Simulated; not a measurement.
## Li3VO4 (Pmn2_1):V_Li (site 2), thermodynamic levels from a 64-atom cell

Wanted: the transition levels of a vacancy in Li3VO4 (Pmn2_1), from a cell of 64 host atoms with 1 Li taken out.

Method: place-levels on PBEsol runs: charge-transition levels and formation energies with image-charge correction and potential alignment at the atomic sites.

## Step 1: Set-up

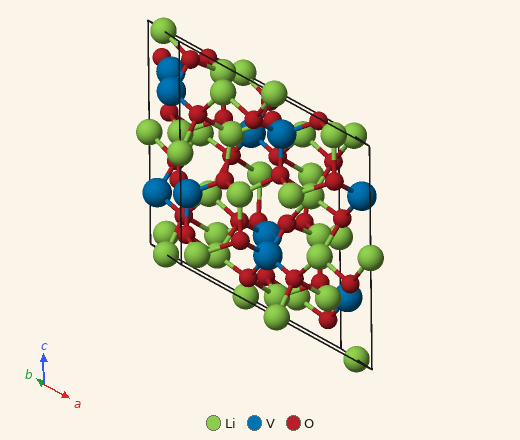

Start, viewed slightly off an axis; lithium green, vanadium blue, oxygen red. Bonds to atoms that aren't drawn are left out. Some periodic images of atoms are drawn too.

The cell holds 63 atoms: 23 Li, 8 V and 32 O. Its edges and angles: a = 9.648 Å, b = 9.648 Å, c = 9.648 Å, α = 98.7°, β = 111.7°, γ = 118.7°. It derives from Li3VO4 (space group Pmn2_1). Nearest the centre at fractional (0.089, 0.255, 0.333): O62 at 1.97 Å, O32 at 1.98 Å, O40 at 1.98 Å, O54 at 1.99 Å, O53 at 2.95 Å, V29 at 3.02 Å, Li5 at 3.04 Å, Li10 at 3.04 Å.

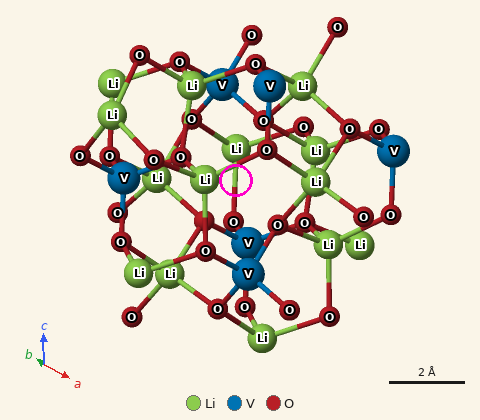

The atoms within 5 Å of the centre. A ring marks the centre wherever it is empty.

Screening for the image-charge correction: ε∞ = (3.25, 3.13, 3.33), ε0 = (6.65, 6.29, 7.70), from a response run on this crystal (DFPT, PBEsol) at that run's own cell.

The cell's shortest repeat is 9.6 Å.

## Step 2: What was run first

A transition level is the Fermi level at which two charge states cost the same, so each charge needs its own total energy, at its own relaxed structure.

Each atom starts 0.05 Å or so off its site in a random direction: a symmetric start keeps its symmetry, and would miss off-centre moves and Jahn–Teller distortions. Forces are taken at one point at (¼, ¼, ¼). The cell holds 1 electron more than the neutral one, with a uniform background that keeps it neutral on the whole.

The sampling was tested on the host first: at the k-points planned (1x1x1 shifted 0.25 0.25 0.25) its energy lies -0.001 eV an atom from the dense-mesh value, under the bound of 0.02 eV set for this test; that bounds the host's error, not the defect's.

One state's input; the others differ in charge, spin, start and seed, and in occupations where the table says so.

Contents of qm1.relax/input.yaml:

```yaml
crystal:
  lattice:
    - [-6.28601216, 5.41796067, 4.92165736]
    - [6.28601216, -5.41796067, 4.92165736]
    - [6.28601216, 5.41796067, -4.92165736]
  atoms:
    - { symbol: Li, position: [0.33914451, 0.12883353, 0.45779915] }
    - { symbol: Li, position: [0.33914451, 0.62883353, 0.95779915] }
    - { symbol: Li, position: [0.83914451, 0.12883353, 0.95779915] }
[... 1 atom line left out ...]
    - { symbol: Li, position: [0.42103438, 0.38134536, 0.29220085] }
[... 2 atom lines left out ...]
    - { symbol: Li, position: [0.92103438, 0.88134536, 0.29220085] }
[... 1 atom line left out ...]
    - { symbol: Li, position: [0.42103438, 0.62883353, 0.53968902] }
    - { symbol: Li, position: [0.92103438, 0.12883353, 0.53968902] }
[... 1 atom line left out ...]
    - { symbol: Li, position: [0.33914451, 0.38134536, 0.71031098] }
[... 1 atom line left out ...]
    - { symbol: Li, position: [0.83914451, 0.38134536, 0.21031098] }
[... 8 atom lines left out ...]
    - { symbol: V, position: [0.08546854, 0.00052658, 0.08494196] }
    - { symbol: V, position: [0.08546854, 0.50052658, 0.58494196] }
[... 3 atom lines left out ...]
    - { symbol: V, position: [0.16558462, 0.50052658, 0.16505804] }
    - { symbol: V, position: [0.66558462, 0.00052658, 0.16505804] }
[... 1 atom line left out ...]
    - { symbol: O, position: [0.21519257, 0.1676592, 0.27234663] }
[... 7 atom lines left out ...]
    - { symbol: O, position: [0.21519257, 0.44284594, 0.54753337] }
[... 6 atom lines left out ...]
    - { symbol: O, position: [0.64531257, 0.94284594, 0.97765337] }
[... 5 atom lines left out ...]
    - { symbol: O, position: [0.37002561, 0.55452162, 0.31550399] }
    - { symbol: O, position: [0.87002561, 0.05452162, 0.31550399] }
[... 3 atom lines left out ...]
    - { symbol: O, position: [0.98901763, 0.05452162, 0.93449601] }
    - { symbol: O, position: [0.98901763, 0.55452162, 0.43449601] }
[... 2 atom lines left out ...]
    - { symbol: O, position: [0.99050749, 0.32682811, 0.16367939] }
    - { symbol: O, position: [0.99050749, 0.82682811, 0.66367939] }
  host:
    repeats: [1, 1, 1]
    atoms:
      - { symbol: Li, position: [0.33914451, 0.12883353, 0.45779915] }
      - { symbol: Li, position: [0.33914451, 0.62883353, 0.95779915] }
      # ... 62 more atoms of the perfect host
total_charge: -1
basis:
  ecutwfc: 420
  xc_grid: 2
hamiltonian:
  xc: pbesol
kpoints:
  mp_grid: { grid: [1, 1, 1], shift: [0.25, 0.25, 0.25] }
scf:
  occupations: { method: fixed }
  max_iter: 100
output:
  forces: true
  charged_corrections:
    epsilon: [3.25, 3.13, 3.33]
    static_epsilon: [6.65, 6.29, 7.7]
    defect_position: [0.088618, 0.255338, 0.333281]
relax:
  f_tol: 0.02
  max_steps: 80
  random_displacement: { amplitude: 0.05, seed: 4859 }
checkpoint:
  write: "../qm1.relax.run"
  compress: false
  write_wavefunctions: true
  write_every: 100000
```

Run with:

```bash
> dft run input.yaml --threads 4 --pin off --max-ram 7536MiB --backend cpu --events-out ev --progress --plain --runs-dir out
```

The relaxed structure is kept and the sampling changed to a 2×2×2 shifted mesh.

The run of this state that the levels use, under PBEsol:

Contents of qm1.point/input.yaml:

```yaml
crystal:
  checkpoint: "../qm1.relax.run"
  host: checkpoint
total_charge: -1
basis:
  ecutwfc: 420
  xc_grid: 2
hamiltonian:
  xc: pbesol
kpoints:
  mp_grid: { grid: [2, 2, 2], shift: [0.5, 0.5, 0.5] }
scf:
  occupations: { method: fermi_dirac, width: 0.01 }
  max_iter: 100
output:
  forces: true
  eigenvalues: true
  charged_corrections:
    epsilon: [3.25, 3.13, 3.33]
    static_epsilon: [6.65, 6.29, 7.7]
    defect_position: [0.088618, 0.255338, 0.333281]
  eigenstates: { localisation: true }
  populations: true
  band_densities: [{ bands: [v1, v1] }, { bands: [c1, c1] }]
  write_density: true
  write_potential: true
  volumetric_format: npy
checkpoint:
  read: "../qm1.relax.run"
  write: "../qm1.point.run"
  compress: false
  write_wavefunctions: false
  write_every: 100000
```

Relaxations under PBEsol at one point at (¼, ¼, ¼); times on 4 threads of Arm Neoverse V1, shared host:

```
charge  moment (μB)  occupations        outcome  steps  largest displacement against the far atoms (Å)     time
    −1            0        fixed      converged      5                                            0.19     42 s
     0            1        fixed      converged      6                                            0.18  2.8 min
    +1            0        fixed  not converged      -                                               -     39 s
    +1            0  fermi-dirac      converged     10                                            0.36  2.6 min
    +1            2        fixed      converged      7                                            0.34  3.2 min
```

Single points under PBEsol at a 2×2×2 shifted mesh; times on 4 threads of Arm Neoverse V1, shared host:

```
charge  moment (μB)  occupations    outcome     time
    −1            0  fermi-dirac  converged     42 s
     0            1  fermi-dirac  converged  2.6 min
    +1            0  fermi-dirac  converged     86 s
    +1            2  fermi-dirac  converged  2.4 min
```

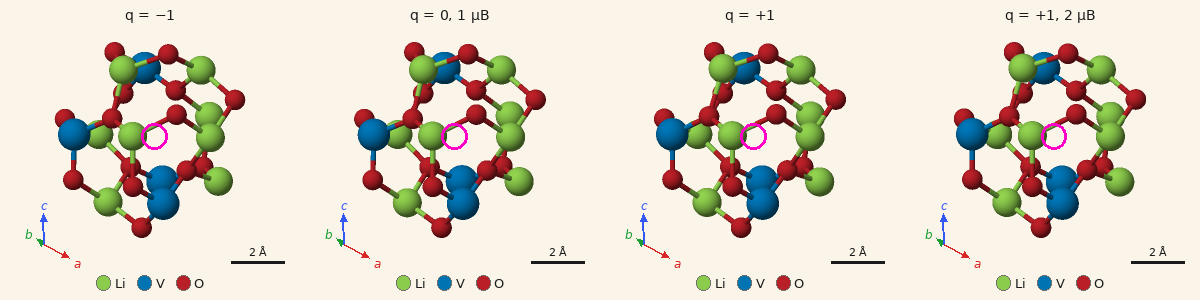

The structures near the centre after relaxation with PBEsol, by charge. A ring marks the centre wherever it is empty.

Distances (Å) from the ideal centre to the nearest atoms after relaxation with PBEsol:

```
charge  moment (μB)      1.      2.      3.      4.      5.       6.
    −1            0  O 2.09  O 2.16  O 2.16  O 2.18  O 2.98  Li 3.00
     0            1  O 2.11  O 2.13  O 2.16  O 2.16  O 2.93  Li 3.02
    +1            0  O 2.08  O 2.15  O 2.16  O 2.34  O 2.99  Li 3.05
    +1            2  O 2.08  O 2.13  O 2.13  O 2.32  O 3.01  Li 3.05
```

## Step 3: Placing the levels, PBEsol

A charged cell interacts with its images and the background, and its potential has another zero than the host's. place-levels removes the first by a point-charge model, screened by the static dielectric constant since the ions have relaxed around the charge, and the second by comparing potentials at atoms far from the defect.

The host is a run of the defect-free crystal in the same cutoffs, grids and k-points, so that basis and sampling errors cancel in part in the differences. Its band edges come from a run of the primitive cell that searches the zone for them. Chemical potentials are energies per atom of Li (bcc), run with the same functional and cutoff.

Contents of levels.point.yaml:

```yaml
host:
  run: host.point.run
  levels_from: { run: edges.point.run }
states: [qm1.point.run, q0_M1.point.run, qp1.point.run, qp1_M2.point.run]
geometry_from:
  qm1.point.run: qm1.relax.run
  q0_M1.point.run: q0_M1.relax.run
  qp1.point.run: qp1.relax_smeared.run
  qp1_M2.point.run: qp1_M2.relax.run
  host.point.run: host.relax.run
chemical_potentials:
  Li:
    energy: -202.99658
    dataset: "<sha256 of the dataset>"
epsilon: [3.25, 3.13, 3.33]
static_epsilon: [6.65, 6.29, 7.7]
vertical:
  - { from: qm1.point.run, to: qm1.point_neutral.run }
  - { from: qp1.point.run, to: qp1.point_neutral.run }
  - { from: qp1_M2.point.run, to: qp1_M2.point_neutral.run }
```

Run with:

```bash
> dft place-levels levels.point.yaml -- --threads 4 --pin off --max-ram 7536MiB
```

Numbers of over 12 decimals in the logs are rounded to 6 here.

Output:

```text
[... repeated set-up lines and file paths are left out, and long positions are rounded to six places ...]
(+1/0) 0.000 eV above the valence edge (-0.206 eV without the band-filling correction), 4.054 eV under the conduction edge
(0/-1) 0.374 eV above the valence edge, 3.680 eV under the conduction edge
formation energy of charge +1: +5.462 eV with the Fermi level at the valence edge
formation energy of charge 0: +5.462 eV with the Fermi level at the valence edge
formation energy of charge -1: +5.836 eV with the Fermi level at the valence edge
vertical -1 to 0: no energy, since no alignment is typed
  the change from vertical[0].from (qm1.point.run) to vertical[0].to (qm1.point_neutral.run): by its potential at epsilon [3.25, 3.13, 3.33] it stands at 0.132 0.478 0.208, with an rms radius of about 4.3 Å (2.2 3.1 2.1 Å across the planes of the cell's [...]
vertical +1 to 0: no energy, since no alignment is typed
  the change from vertical[1].from (qp1.point.run) to vertical[1].to (qp1.point_neutral.run): by its potential at epsilon [3.25, 3.13, 3.33] it stands at 0.510 0.537 0.261, with an rms radius of about 5.3 Å (3.0 2.9 3.3 Å across the planes of the cell's [...]
vertical +1 to 0: no energy, since no alignment is typed
  the change from vertical[2].from (qp1_M2.point.run) to vertical[2].to (qp1_M2.point_neutral.run): by its potential at epsilon [3.25, 3.13, 3.33] it stands at 0.168 0.467 0.234, with an rms radius of about 4.6 Å (2.5 2.9 2.5 Å across the planes of the cell's [...]
  edges by pbesol of host.levels_from (edges.point.run), its mesh sampled to repeats of 27.09 Å (the valence edge +0.048 eV and the conduction edge -0.022 eV from those of the host's own run), gap 4.054 eV; the host is sampled to repeats of 19.69 Å
  the defect's cells are sampled to repeats of 19.69 Å, like sampling
  charge +1: -45767.7493 eV with its correction of +0.070 eV, at epsilon [6.65, 6.29, 7.7], aligned at sites: -0.2756 eV, mean over 22 atomic sites at or beyond 4.82 Å from the defect at [0.0886, 0.2553, 0.3333], with +0.000000 for the charge's moments and [...]
  states[3] (qp1_M2.point.run): levels filled in part (TS 0.004 eV): its energy is of no whole electron's
  charge 0: +0.000 eV for its dipole among its images, +0.000 omitted
  states[1] (q0_M1.point.run): levels filled in part (TS 0.009 eV): its energy is of no whole electron's
  charge -1: -45761.3807 eV with its correction of +0.422 eV, at epsilon [6.65, 6.29, 7.7], aligned at sites: -0.0765 eV, mean over 22 atomic sites at or beyond 4.82 Å from the defect at [0.0886, 0.2553, 0.3333], with +0.000000 for the charge's moments and [...]
  charge +1: states[2] (qp1.point.run) stands 0.079 eV higher, with a moment of 0.00 μB against 2.00
  states[2] (qp1.point.run): levels filled in part (TS 0.020 eV): its energy is of no whole electron's
  of states[3] (qp1_M2.point.run): it parts from the run at its places by a charge that spreads by about 2.9 Å along one vector (1.3 Å or more is wide), by its potential at epsilon [3.25, 3.13, 3.33], taken for that of held ions (one typed too small widens [...]
  of states[1] (q0_M1.point.run): its displacements don't fall off away from the defect: farther atoms stand 0.018 Å off the host's places. [...]
  of states[0] (qm1.point.run): it parts from the run at its places by a charge that spreads by about 3.1 Å along one vector (1.3 Å or more is wide), by its potential at epsilon [3.25, 3.13, 3.33], taken for that of held ions (one typed too small widens it), [...]
  of states[2] (qp1.point.run): it parts from the run at its places by a charge that spreads by about 3 Å along one vector (1.3 Å or more is wide), by its potential at epsilon [3.25, 3.13, 3.33], taken for that of held ions (one typed too small widens it), [...]
  of vertical[0].from (qm1.point.run): its displacements don't fall off away from the defect: farther atoms stand 0.023 Å off the host's places. [...]
  vertical[0].to (qm1.point_neutral.run): levels filled in part (TS 0.010 eV): its energy is of no whole electron's
  of vertical[0].to (qm1.point_neutral.run): its displacements don't fall off away from the defect: farther atoms stand 0.023 Å off the host's places. [...]
  vertical[1].from (qp1.point.run): levels filled in part (TS 0.020 eV): its energy is of no whole electron's
  of vertical[1].from (qp1.point.run): its displacements don't fall off away from the defect: farther atoms stand 0.037 Å off the host's places. [...]
  vertical[1].to (qp1.point_neutral.run): levels filled in part (TS 0.008 eV): its energy is of no whole electron's
  of vertical[1].to (qp1.point_neutral.run): its displacements don't fall off away from the defect: farther atoms stand 0.037 Å off the host's places. [...]
  vertical[2].from (qp1_M2.point.run): levels filled in part (TS 0.004 eV): its energy is of no whole electron's
  of vertical[2].from (qp1_M2.point.run): its displacements don't fall off away from the defect: farther atoms stand 0.034 Å off the host's places. [...]
  vertical[2].to (qp1_M2.point_neutral.run): levels filled in part (TS 0.009 eV): its energy is of no whole electron's
  of vertical[2].to (qp1_M2.point_neutral.run): its displacements don't fall off away from the defect: farther atoms stand 0.034 Å off the host's places. [...]
```

It took 0.49 s on 4 threads of Arm Neoverse V1, shared host.

Under PBEsol the gap is 4.05 eV, (+1/0) 0.00 (with band filling), (0/−1) 0.37 eV.

(Part 1 of 2 ends here.)

[Logs are printed without paths, hosts, clocks, repeated set-up lines and the standing remarks that a program may print on its own settings, such as how far it seeks lower states.]

[Hosts, paths, dates, database ids (printed as entryN), source tags and the programs' standing remarks are cut or masked in the printed files.]

[Where a table of states has a column of steps, it counts the stored structures, which are thinned; the runs took as many ionic steps or more.]

[A defect's name tells the site on which it was built; relaxed atoms can leave that site.]

[For some hosts the program warned that the k-mesh of the response run may be too coarse for force constants and the static dielectric constant; such warnings are not shown here.]
